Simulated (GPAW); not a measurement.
# How much light BeTe reflects

BeTe in the cubic space group F4̄3m; a = 5.626 Å. GPAW computed the response with LDA, with local fields in the random-phase approximation (RPA), on a mesh of 16 × 16 × 16 k-points, with Lorentzian lines of 0.20 eV full width, widened afterwards by a Gaussian of 0.36 eV to dampen the ripples of the k-mesh. The curve follows from the dielectric function.

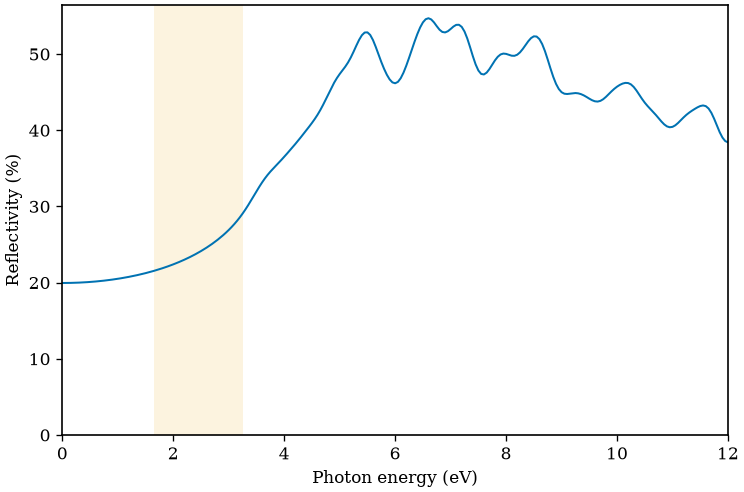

At normal incidence a surface in air reflects 22.4 % of light of 2.0 eV. Visible light is shaded.

Weak waves in the curves can still stem from the k-mesh. Excitons, which would raise the index near the gap, are left out. The smallest gap of all, 1.88 eV on the mesh, is indirect; the weak absorption that sets in there needs phonons and is missing here. LDA as a rule gives too small a gap, and with it too large a refractive index. Spin–orbit coupling, sizeable for Te, isn't included.

Wall times in the study that this comes from, which may hold more runs than are used here (GPAW, LDA, BeTe, 2 atoms, cutoff 450 eV), all on 1 thread of Arm Neoverse V1, shared host:

| run | k-mesh | local-field cutoff | wall time |
| --- | --- | --- | --- |
| SCF | 7×7×7 | – | 3.2 s |
| states at fixed density | 16×16×16 | – | 81 s |
| dielectric function | 16×16×16 | 60 eV | 10 s |

Each time is that of one step. Some steps read the files of earlier runs, which need not all be listed here.
